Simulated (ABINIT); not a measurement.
# Ir: positron calculation (part 1 of 2)

The run: positron calculation of Ir (Fm-3m, 1 atom in the cell). Method and program: Kohn-Sham DFT of a periodic cell, PBEsol, JTH PAW PBE v2.0, no spin polarisation (ABINIT 10.8.3).

The structure derives from an entry of the Crystallography Open Database.

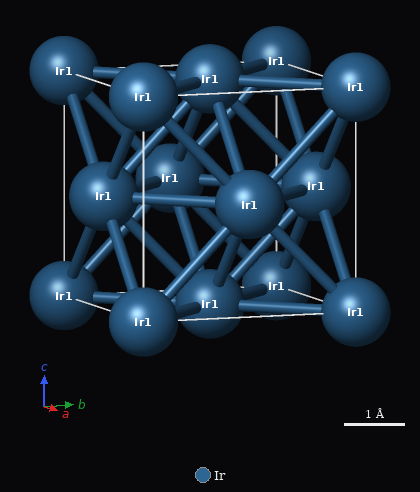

Fig. 1: The input geometry (ball-and-stick view of the cell 4 times as large as that of the calculation, set on its symmetry axes, seen slightly off an axis; atoms are numbered from 1 in the order of the input). An atom can appear more than once, as a periodic image. Near neighbours in the periodic cell (some may lie outside the picture): Ir has 12 Ir at 2.71 Å.

The input:
```
# Datasets
ndtset 2

# Pseudopotentials
pp_dirpath "./"
pseudos "Ir.GGA_PBE-JTH.xml"

# Structure
acell 3*1.0
rprim
     0.0000000000     3.6199593643     3.6199593643
     3.6199593643     0.0000000000     3.6199593643
     3.6199593643     3.6199593643     0.0000000000
ntypat 1
znucl 77
natom 1
typat 1
xred
            0.0            0.0            0.0

# Plane-wave basis
ecut 12.0
pawecutdg 24.0

# Exchange and correlation
ixc -116133

# SCF cycle
nstep 80

# Output
iomode 3
prteig 0
prtebands 0
prtwf 0

# Dataset 1: electrons
kptopt1 1
ngkpt1 8 8 8
nshiftk1 1
shiftk1 0.0 0.0 0.0
nband1 12
occopt1 7
tsmear1 0.1 eV
tolvrs1 1.0e-10
prtden1 1

# Dataset 2: positron in the electrons' density
positron2 1
ixcpositron2 1
getden2 1
kptopt2 0
nkpt2 1
kpt2 0.0 0.0 0.0
nband2 1
occopt2 2
occ2 1.0
posocc2 1.0
toldfe2 1.0e-7
nline2 10
nnsclo2 2
optforces2 0
optstress2 0
prtden2 0
```

Machine: 1 thread of Intel Xeon (Granite Rapids), 64 GiB of memory available, shared host.

Launch command:
```bash
abinit run.abi > log 2>&1
```

Output:
```
.Version 10.8.3 of ABINIT
 DATASET    1 : space group Fm -3 m (#225); Bravais cF (face-center cubic)
================================================================================
 Values of the parameters that define the memory need for DATASET  1.
     intxc =       0    ionmov =       0      iscf =      17    lmnmax =      18
     lnmax =       6     mgfft =      16  mpssoang =       3    mqgrid =    3001
     natom =       1  nloc_mem =       2    nspden =       1   nspinor =       1
    nsppol =       1      nsym =      48    n1xccc =       1    ntypat =       1
    occopt =       7   xclevel =       2
       mpw =         200          nfft =        4096          nkpt =          29
 PAW method is used; the additional fine FFT grid is defined by:
   mgfftf=        24    nfftf =     13824
================================================================================
================================================================================

 DATASET    2 : space group Fm -3 m (#225); Bravais cF (face-center cubic)
================================================================================
 Values of the parameters that define the memory need for DATASET  2.
     intxc =       0    ionmov =       0      iscf =      17    lmnmax =      18
     lnmax =       6     mgfft =      16  mpssoang =       3    mqgrid =    3001
     natom =       1  nloc_mem =       2    nspden =       1   nspinor =       1
    nsppol =       1      nsym =      48    n1xccc =       1    ntypat =       1
    occopt =       2   xclevel =       2
       mpw =          85          nfft =        4096          nkpt =           1
 PAW method is used; the additional fine FFT grid is defined by:
   mgfftf=        24    nfftf =     13824
================================================================================
================================================================================

--------------------------------------------------------------------------------
------------- Echo of variables that govern the present computation ------------
--------------------------------------------------------------------------------
 -outvars: echo values of preprocessed input variables --------
            acell      1.0000000000E+00  1.0000000000E+00  1.0000000000E+00 Bohr
              amu      1.92220000E+02
             ecut      1.20000000E+01 Hartree
           getden1          0
           getden2          1
              ixc     -116133
           jdtset        1    2
           kptopt1          1
           kptopt2          0
         kptrlatt        8    0    0      0    8    0      0    0    8
          kptrlen1     4.09551650E+01
          kptrlen2     3.00000000E+01
            natom           1
            nband1         12
            nband2          1
           ndtset           2
            ngfft          16      16      16
          ngfftdg          24      24      24
             nkpt1         29
             nkpt2          1
            nline1          4
            nline2         10
           nnsclo1          0
           nnsclo2          2
            nstep          80
             nsym          48
           ntypat           1
           occopt1          7
           occopt2          2
        optforces1          2
        optforces2          0
        optstress1          1
        optstress2          0
        pawecutdg      2.40000000E+01 Hartree
         positron1          0
         positron2          1
           prtden1          1
           prtden2          0
        prtebands           0
           prteig           0
            prtwf           0
            rprim      0.0000000000E+00  3.6199593643E+00  3.6199593643E+00
                       3.6199593643E+00  0.0000000000E+00  3.6199593643E+00
                       3.6199593643E+00  3.6199593643E+00  0.0000000000E+00
           shiftk1     0.00000000E+00  0.00000000E+00  0.00000000E+00
           shiftk2     5.00000000E-01  5.00000000E-01  5.00000000E-01
          spgroup         225
           toldfe1     0.00000000E+00 Hartree
           toldfe2     1.00000000E-07 Hartree
           tolvrs1     1.00000000E-10
           tolvrs2     0.00000000E+00
           tsmear1     3.67493222E-03 Hartree
           tsmear2     1.00000000E-02 Hartree
            typat      1
           useylm           1
            znucl       77.00000

================================================================================

 chkinp: Checking input parameters for consistency, jdtset=   1.

 chkinp: Checking input parameters for consistency, jdtset=   2.

================================================================================
== DATASET  1 ==================================================================

--- !DatasetInfo
iteration_state: {dtset: 1, }
dimensions: {natom: 1, nkpt: 29, mband: 12, nsppol: 1, nspinor: 1, nspden: 1, mpw: 200, }
cutoff_energies: {ecut:  12.0, pawecutdg:  24.0, }
electrons: {nelect:   1.50000000E+01, charge:   0.00000000E+00, occopt:   7.00000000E+00, tsmear:   3.67493222E-03, }
meta: {optdriver: 0, ionmov: 0, optcell: 0, iscf: 17, paral_kgb: 0, }
...

 Real(R)+Recip(G) space primitive vectors, cartesian coordinates (Bohr,Bohr^-1):
 R(1)=  0.0000000  3.6199594  3.6199594  G(1)= -0.1381231  0.1381231  0.1381231
 R(2)=  3.6199594  0.0000000  3.6199594  G(2)=  0.1381231 -0.1381231  0.1381231
 R(3)=  3.6199594  3.6199594  0.0000000  G(3)=  0.1381231  0.1381231 -0.1381231
 Unit cell volume ucvol=  9.4872661E+01 bohr^3
 Angles (23,13,12)=  6.00000000E+01  6.00000000E+01  6.00000000E+01 degrees

 Coarse grid specifications (used for wave-functions):

 getcut: wavevector=  0.0000  0.0000  0.0000  ngfft=  16  16  16
         ecut(hartree)=     12.000   => boxcut(ratio)=   2.00422

 Fine grid specifications (used for densities):

 getcut: wavevector=  0.0000  0.0000  0.0000  ngfft=  24  24  24
         ecut(hartree)=     24.000   => boxcut(ratio)=   2.12580

--- Pseudopotential description ------------------------------------------------
- pspini: atom type   1  psp file is ./Ir.GGA_PBE-JTH.xml
 Pseudopotential format is: paw10
 basis_size (lnmax)=  6 (lmn_size= 18), orbitals=   0   0   1   1   2   2
 Spheres core radius: rc_sph= 2.51065676
 Shapefunction is SIN type: shapef(r)=[sin(pi*r/rshp)/(pi*r/rshp)]**2
 Radius for shape functions =  2.20407242
 Compensation charge density is not taken into account in XC energy/potential

   5.25859805E+02                                ecore*ucvol(ha*bohr**3)
--------------------------------------------------------------------------------

================================================================================

--- !BeginCycle
iteration_state: {dtset: 1, }
solver: {iscf: 17, nstep: 80, nline: 4, wfoptalg: 10, }
tolerances: {tolvrs: 1.00E-10, }
...

     iter   Etot(hartree)      deltaE(h)  residm     nres2
 ETOT  1  -76.367914467997    -7.637E+01 1.655E+01 2.093E+00
 ETOT  2  -77.121611768961    -7.537E-01 2.373E-01 1.154E+00
 ETOT  3  -77.114466906049     7.145E-03 2.376E-02 2.074E-02
 ETOT  4  -77.115051931761    -5.850E-04 9.105E-03 9.899E-03
 ETOT  5  -77.115092968360    -4.104E-05 3.471E-04 1.415E-04
 ETOT  6  -77.115096280559    -3.312E-06 2.192E-04 1.212E-04
 ETOT  7  -77.115095688508     5.921E-07 5.110E-05 1.039E-05
 ETOT  8  -77.115095630668     5.784E-08 7.771E-05 6.356E-08
 ETOT  9  -77.115095633085    -2.417E-09 1.687E-05 5.818E-08
 ETOT 10  -77.115095632917     1.677E-10 2.714E-05 9.330E-10
 ETOT 11  -77.115095632942    -2.433E-11 5.734E-06 8.095E-11

 At SCF step   11       nres2   =  8.09E-11 < tolvrs=  1.00E-10 =>converged.

 Cartesian components of stress tensor (hartree/bohr^3)
  sigma(1 1)= -2.63242479E-05  sigma(3 2)=  0.00000000E+00
  sigma(2 2)= -2.63242479E-05  sigma(3 1)=  0.00000000E+00
  sigma(3 3)= -2.63242479E-05  sigma(2 1)=  0.00000000E+00

--- !ResultsGS
iteration_state: {dtset: 1, }
comment   : Summary of ground state results
lattice_vectors:
- [  0.0000000,   3.6199594,   3.6199594, ]
- [  3.6199594,   0.0000000,   3.6199594, ]
- [  3.6199594,   3.6199594,   0.0000000, ]
lattice_lengths: [   5.11940,    5.11940,    5.11940, ]
lattice_angles: [ 60.000,  60.000,  60.000, ] # degrees, (23, 13, 12)
lattice_volume:   9.4872661E+01
convergence: {deltae: -2.433E-11, res2:  8.095E-11, residm:  5.734E-06, diffor: null, }
etotal    :  -7.71150956E+01
entropy   :   0.00000000E+00
fermie    :   5.62239676E-01
cartesian_stress_tensor: # hartree/bohr^3
- [ -2.63242479E-05,   0.00000000E+00,   0.00000000E+00, ]
- [  0.00000000E+00,  -2.63242479E-05,   0.00000000E+00, ]
- [  0.00000000E+00,   0.00000000E+00,  -2.63242479E-05, ]
pressure_GPa:   7.7449E-01
xred      :
- [  0.0000E+00,   0.0000E+00,   0.0000E+00, Ir]
cartesian_forces: # hartree/bohr
- [ -0.00000000E+00,  -0.00000000E+00,  -0.00000000E+00, ]
force_length_stats: {min:   0.00000000E+00, max:   0.00000000E+00, mean:   0.00000000E+00, }
...

 Integrated electronic density in atomic spheres:
 ------------------------------------------------
 Atom  Sphere_radius  Integrated_density
    1        2.51066         13.65335488

================================================================================

 ----iterations are completed or convergence reached----

 Mean square residual over all n,k,spin=   32.964E-09; max=  57.339E-07
 reduced coordinates (array xred) for    1 atoms
       0.000000000000      0.000000000000      0.000000000000
 rms dE/dt=  0.0000E+00; max dE/dt=  0.0000E+00; dE/dt below (all hartree)
    1       0.000000000000      0.000000000000      0.000000000000

 cartesian coordinates (angstrom) at end:
    1      0.00000000000000     0.00000000000000     0.00000000000000

 cartesian forces (hartree/bohr) at end:
    1     -0.00000000000000    -0.00000000000000    -0.00000000000000
 frms,max,avg= 0.0000000E+00 0.0000000E+00   0.000E+00  0.000E+00  0.000E+00 h/b
```
